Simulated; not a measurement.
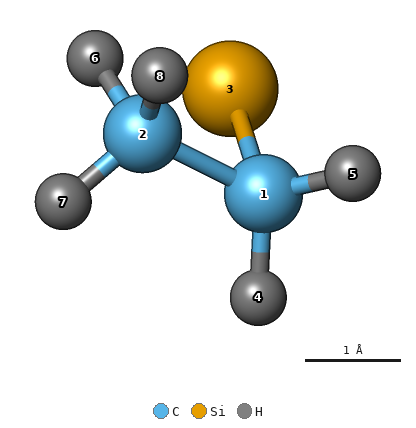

*The structure as given in the input (ball-and-stick view, seen at a tilt; atoms are numbered from 1 in the order of the input).*

# Geometry relaxation, with input and output: C2H5Si (charge +1)

The run: geometry relaxation of C2H5Si, charge +1. Method and program: RKS PBE0-D4/def2-TZVP.

Figures and captions count atoms from 1; the log counts them from 0 in places.

## Input file
```yaml
crystal:
  periodic: [false, false, false]
  atoms:
    - {symbol: C, position_ang: [-0.569581, 0.332639, -0.433964]}
    - {symbol: C, position_ang: [0.887032, 0.685027, -0.074030]}
    - {symbol: Si, position_ang: [-0.451992, -0.811506, 1.014274]}
    - {symbol: H, position_ang: [-0.713617, -0.143096, -1.427580]}
    - {symbol: H, position_ang: [-1.298128, 1.166153, -0.335033]}
    - {symbol: H, position_ang: [1.292361, 0.096581, 0.854797]}
    - {symbol: H, position_ang: [1.624337, 0.392887, -0.847462]}
    - {symbol: H, position_ang: [1.026341, 1.731404, 0.261497]}
basis:
  gaussian: {orbitals: def2-TZVP}
total_charge: 1
hamiltonian: {xc: pbe0, dispersion: d4}
relax: {f_tol: 0.005, max_steps: 200}
```

Run as:
```bash
dft run in.yaml --threads 2 --pin off --events-out ev --progress --plain --max-ram 4352MiB
```

## The program's output
```
Functional definition: PBE0
  name "PBE0"
  cite "Adamo & Barone, J. Chem. Phys. 110, 6158 (1999) doi:10.1063/1.478522"
  cite "Perdew, Burke & Ernzerhof, Phys. Rev. Lett. 77, 3865 (1996) doi:10.1103/PhysRevLett.77.3865"
  parent pbe
  parameter a = 0.25
  parameter kappa = 0.804
  parameter beta = 0.06672455060314922
  exchange = (1 - a)*pbe_x(kappa = kappa, mu = beta*pi^2/3) + a*exact_x
  correlation = pbe_c(beta = beta)
848 factors; their error is unknown
mean field evaluation 1: about -10000.3698 eV, gradient 8.7e1 eV
mean field evaluation 2: about -9919.7702 eV, gradient 1.6e2 eV
mean field evaluation 4: about -10018.5640 eV, gradient 8.9e0 eV
mean field evaluation 8: about -10018.7612 eV, gradient 1.3e-1 eV
mean field evaluation 16: about -10018.7821 eV, gradient 6.0e-5 eV
mean field -10018.78206279 eV, -368.1834498330 hartree, gradient 6.0e-5 eV, S^2 0.000000; 0 other end points of the search recorded, 0 dependent functions left out
the calculation of the forces begins
reference -10018.78208945 eV, -368.1834508128 hartree; 15, 15 occupied and 114, 114 virtual orbitals, 848 factors
relax step   1: F+E_penalty+E_count = -10018.87575028 eV  Δ(F+E_penalty+E_count) = +0.000e0 eV  max|allowed force component| = 5.613e-1 eV/Å  Δτ_max = 0.0000 Å  (27 SCF iters, accepted)
these checks for a lower state are left out or cut short: starts, cluster_reference, orbital_swaps, neighbouring_geometries, increment
848 factors; their error is unknown
mean field -10018.81350439 eV, -368.1846052906 hartree, gradient 2.4e-5 eV, S^2 0.000000; 0 other end points of the search recorded, 0 dependent functions left out
the calculation of the forces begins
reference -10018.81353094 eV, -368.1846062664 hartree; 15, 15 occupied and 114, 114 virtual orbitals, 848 factors
relax step   2: F+E_penalty+E_count = -10018.90729980 eV  Δ(F+E_penalty+E_count) = -3.155e-2 eV  max|allowed force component| = 2.136e-1 eV/Å  Δτ_max = 0.0207 Å  (30 SCF iters, accepted)
these checks for a lower state are left out or cut short: starts, cluster_reference, orbital_swaps, neighbouring_geometries, increment
848 factors; their error is unknown
mean field -10018.81779883 eV, -368.1847631083 hartree, gradient 2.4e-5 eV, S^2 0.000000; 0 other end points of the search recorded, 0 dependent functions left out
the calculation of the forces begins
reference -10018.81782533 eV, -368.1847640824 hartree; 15, 15 occupied and 114, 114 virtual orbitals, 848 factors
relax step   3: F+E_penalty+E_count = -10018.91166207 eV  Δ(F+E_penalty+E_count) = -4.362e-3 eV  max|allowed force component| = 5.188e-2 eV/Å  Δτ_max = 0.0121 Å  (30 SCF iters, accepted)
these checks for a lower state are left out or cut short: starts, cluster_reference, orbital_swaps, neighbouring_geometries, increment
848 factors; their error is unknown
mean field evaluation 32: about -10018.7959 eV, gradient 3.9e-1 eV
mean field -10018.81798127 eV, -368.1847698129 hartree, gradient 2.3e-5 eV, S^2 0.000000; 0 other end points of the search recorded, 0 dependent functions left out
the calculation of the forces begins
reference -10018.81800778 eV, -368.1847707870 hartree; 15, 15 occupied and 114, 114 virtual orbitals, 848 factors
relax step   4: F+E_penalty+E_count = -10018.91184906 eV  Δ(F+E_penalty+E_count) = -1.870e-4 eV  max|allowed force component| = 4.660e-2 eV/Å  Δτ_max = 0.0016 Å  (31 SCF iters, accepted)
these checks for a lower state are left out or cut short: starts, cluster_reference, orbital_swaps, neighbouring_geometries, increment
848 factors; their error is unknown
mean field -10018.81813383 eV, -368.1847754193 hartree, gradient 2.3e-5 eV, S^2 0.000000; 0 other end points of the search recorded, 0 dependent functions left out
the calculation of the forces begins
reference -10018.81816035 eV, -368.1847763938 hartree; 15, 15 occupied and 114, 114 virtual orbitals, 848 factors
relax step   5: F+E_penalty+E_count = -10018.91201225 eV  Δ(F+E_penalty+E_count) = -1.632e-4 eV  max|allowed force component| = 1.255e-2 eV/Å  Δτ_max = 0.0045 Å  (31 SCF iters, accepted)
these checks for a lower state are left out or cut short: starts, cluster_reference, orbital_swaps, neighbouring_geometries, increment
848 factors; their error is unknown
mean field -10018.81812836 eV, -368.1847752182 hartree, gradient 2.3e-5 eV, S^2 0.000000; 0 other end points of the search recorded, 0 dependent functions left out
the calculation of the forces begins
reference -10018.81815487 eV, -368.1847761928 hartree; 15, 15 occupied and 114, 114 virtual orbitals, 848 factors
relax step   6: F+E_penalty+E_count = -10018.91201406 eV  Δ(F+E_penalty+E_count) = -1.812e-6 eV  max|allowed force component| = 1.677e-2 eV/Å  Δτ_max = 0.0021 Å  (32 SCF iters, accepted)
these checks for a lower state are left out or cut short: starts, cluster_reference, orbital_swaps, neighbouring_geometries, increment
848 factors; their error is unknown
mean field -10018.81814047 eV, -368.1847756633 hartree, gradient 2.3e-5 eV, S^2 0.000000; 0 other end points of the search recorded, 0 dependent functions left out
the calculation of the forces begins
reference -10018.81816698 eV, -368.1847766378 hartree; 15, 15 occupied and 114, 114 virtual orbitals, 848 factors
relax step   7: F+E_penalty+E_count = -10018.91202217 eV  Δ(F+E_penalty+E_count) = -8.113e-6 eV  max|allowed force component| = 5.889e-4 eV/Å  Δτ_max = 0.0009 Å  (31 SCF iters, accepted)
848 factors; their error is unknown
mean field evaluation 64: about -10018.8181 eV, gradient 4.4e-3 eV
```

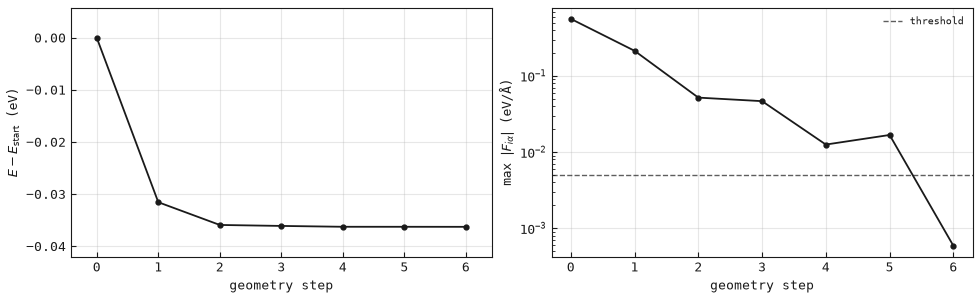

*Progress of the relaxation, step by step (the first geometry is step 0 here and step 1 in the log).*

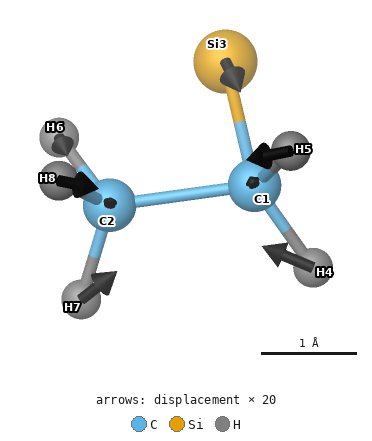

*The starting structure with the displacements as black arrows, magnified 20 times (ball-and-stick view, seen at a tilt). The two geometries are laid on each other by the best rigid fit.*

Over 6 geometry steps the energy falls by 0.036 eV. The largest force component goes from 0.56 to 0.00059 eV/Å. The largest move after the best rigid fit is that of H4, 0.030 Å. By element the largest moves are H 0.030 Å, Si 0.023 Å, C 0.006 Å. Among the contacts that change: C1–Si3 1.849 → 1.821 Å, C1–H4 1.111 → 1.092 Å, C2–H6 1.172 → 1.153 Å. (Atoms are counted from 1 in the order of the input.)

```
mean field -10018.81814047 eV, -368.1847756633 hartree, gradient 2.3e-5 eV, S^2 0.000000; 1 other end points of the search recorded, 0 dependent functions left out
the calculation of the forces begins
reference -10018.81816698 eV, -368.1847766378 hartree; 15, 15 occupied and 114, 114 virtual orbitals, 848 factors
Total energy: -10018.91204869 eV, -368.1882267269 hartree
Atom 0 at    -0.568305     0.330544    -0.428409 Å, force    -0.000186     0.000402     0.000345 eV/Å
Atom 1 at     0.885638     0.681754    -0.070226 Å, force     0.000016     0.000219    -0.000438 eV/Å
Atom 2 at    -0.456502    -0.800516     0.994893 Å, force    -0.000079     0.000161    -0.000312 eV/Å
Atom 3 at    -0.693221    -0.137311    -1.407051 Å, force    -0.000123    -0.000589    -0.000191 eV/Å
Atom 4 at    -1.271778     1.159816    -0.329561 Å, force    -0.000275     0.000105    -0.000099 eV/Å
Atom 5 at     1.289359     0.105483     0.843054 Å, force     0.000576     0.000010    -0.000045 eV/Å
Atom 6 at     1.599597     0.395662    -0.841246 Å, force     0.000069    -0.000114     0.000317 eV/Å
Atom 7 at     1.011966     1.714656     0.251043 Å, force     0.000002    -0.000193     0.000422 eV/Å
Dipole moment:    -0.043706    -0.092150     0.087629 e Å
```

## Trajectory as extended XYZ (Å, eV, eV/Å), 7 frames, from step=1 to step=7
```
8
Properties=species:S:1:pos:R:3:forces:R:3 step=1 energy=-10018.87575
C    -0.5696    0.3326   -0.4340   -0.2989  -0.0463  -0.0808
C     0.8870    0.6850   -0.0740    0.3673   0.1783  -0.0194
Si   -0.4520   -0.8115    1.0143    0.0224   0.3462  -0.4158
H    -0.7136   -0.1431   -1.4276    0.1549   0.2256   0.5574
H    -1.2981    1.1662   -0.3350    0.4502  -0.4318   0.0023
H     1.2924    0.0966    0.8548   -0.1673   0.1450  -0.2641
H     1.6243    0.3929   -0.8475   -0.4243   0.1443   0.4040
H     1.0263    1.7314    0.2615   -0.1043  -0.5613  -0.1836
8
Properties=species:S:1:pos:R:3:forces:R:3 step=2 energy=-10018.90730
C    -0.5669    0.3326   -0.4317   -0.1254  -0.0593   0.0213
C     0.8837    0.6852   -0.0757    0.1459   0.0034   0.0717
Si   -0.4510   -0.8048    1.0052    0.0110   0.1767  -0.2136
H    -0.6990   -0.1386   -1.4137    0.0357   0.0621   0.1650
H    -1.2793    1.1611   -0.3302    0.1244  -0.1337  -0.0023
H     1.2825    0.0999    0.8461   -0.0319   0.0706  -0.1014
H     1.6088    0.3950   -0.8422   -0.1251   0.0401   0.1129
H     1.0179    1.7197    0.2546   -0.0347  -0.1599  -0.0537
8
Properties=species:S:1:pos:R:3:forces:R:3 step=3 energy=-10018.91166
C    -0.5668    0.3330   -0.4314   -0.0402  -0.0382   0.0319
C     0.8832    0.6832   -0.0734    0.0519  -0.0191   0.0500
Si   -0.4501   -0.7974    0.9956   -0.0075   0.0085  -0.0176
H    -0.6956   -0.1377   -1.4076    0.0057  -0.0030  -0.0172
H    -1.2741    1.1579   -0.3286   -0.0029   0.0182  -0.0030
H     1.2843    0.1031    0.8436   -0.0074   0.0172  -0.0244
H     1.6018    0.3945   -0.8386    0.0044  -0.0013  -0.0178
H     1.0141    1.7135    0.2529   -0.0040   0.0179  -0.0020
8
Properties=species:S:1:pos:R:3:forces:R:3 step=4 energy=-10018.91185
C    -0.5673    0.3320   -0.4303   -0.0341  -0.0146   0.0051
C     0.8836    0.6826   -0.0725    0.0466  -0.0046   0.0299
Si   -0.4513   -0.7981    0.9952   -0.0088  -0.0037  -0.0025
H    -0.6943   -0.1375   -1.4076    0.0003  -0.0001  -0.0062
H    -1.2730    1.1588   -0.3286   -0.0016   0.0055  -0.0040
H     1.2851    0.1037    0.8434    0.0015   0.0116  -0.0132
H     1.6009    0.3946   -0.8395   -0.0009   0.0006  -0.0065
H     1.0132    1.7139    0.2523   -0.0031   0.0052  -0.0027
8
Properties=species:S:1:pos:R:3:forces:R:3 step=5 energy=-10018.91201
C    -0.5689    0.3304   -0.4287    0.0125   0.0077  -0.0006
C     0.8854    0.6818   -0.0704   -0.0003  -0.0010   0.0007
Si   -0.4553   -0.8000    0.9947   -0.0039  -0.0059   0.0047
H    -0.6936   -0.1372   -1.4075   -0.0005  -0.0008   0.0002
H    -1.2722    1.1597   -0.3294   -0.0004  -0.0006  -0.0002
H     1.2889    0.1055    0.8433   -0.0008   0.0011  -0.0022
H     1.6000    0.3953   -0.8407   -0.0030  -0.0005  -0.0016
H     1.0125    1.7145    0.2512   -0.0036   0.0000  -0.0009
8
Properties=species:S:1:pos:R:3:forces:R:3 step=6 energy=-10018.91201
C    -0.5678    0.3307   -0.4283   -0.0168  -0.0056  -0.0018
C     0.8857    0.6817   -0.0701    0.0065   0.0043  -0.0019
Si   -0.4573   -0.8008    0.9948    0.0032   0.0025  -0.0012
H    -0.6932   -0.1374   -1.4069    0.0021   0.0013   0.0014
H    -1.2717    1.1597   -0.3295    0.0025  -0.0002  -0.0004
H     1.2899    0.1059    0.8428   -0.0011  -0.0044   0.0046
H     1.5994    0.3956   -0.8413    0.0016   0.0018  -0.0001
H     1.0117    1.7147    0.2511    0.0019   0.0004  -0.0007
8
Properties=species:S:1:pos:R:3:forces:R:3 step=7 energy=-10018.91202
C    -0.5683    0.3305   -0.4284   -0.0002   0.0004   0.0003
C     0.8856    0.6818   -0.0702    0.0000   0.0002  -0.0004
Si   -0.4565   -0.8005    0.9949   -0.0001   0.0002  -0.0003
H    -0.6932   -0.1373   -1.4071   -0.0001  -0.0006  -0.0002
H    -1.2718    1.1598   -0.3296   -0.0003   0.0001  -0.0001
H     1.2894    0.1055    0.8431    0.0006   0.0000   0.0000
H     1.5996    0.3957   -0.8412    0.0001  -0.0001   0.0003
H     1.0120    1.7147    0.2510    0.0000  -0.0002   0.0004
```

## Summary

- outcome: converged
- total energy: −10018.9120 eV
- mean-field energy: −10018.8182 eV
- dispersion energy: −0.0939 eV
- SCF solution under orbital rotations: stable
- largest force (length of the vector) at the end: 0.001 eV/Å
- hardware: 2 threads of Arm Neoverse V1, 95 GiB of memory available, shared host
- wall time: 18 s (CPU time 33 s)
- peak memory: 0.21 GiB
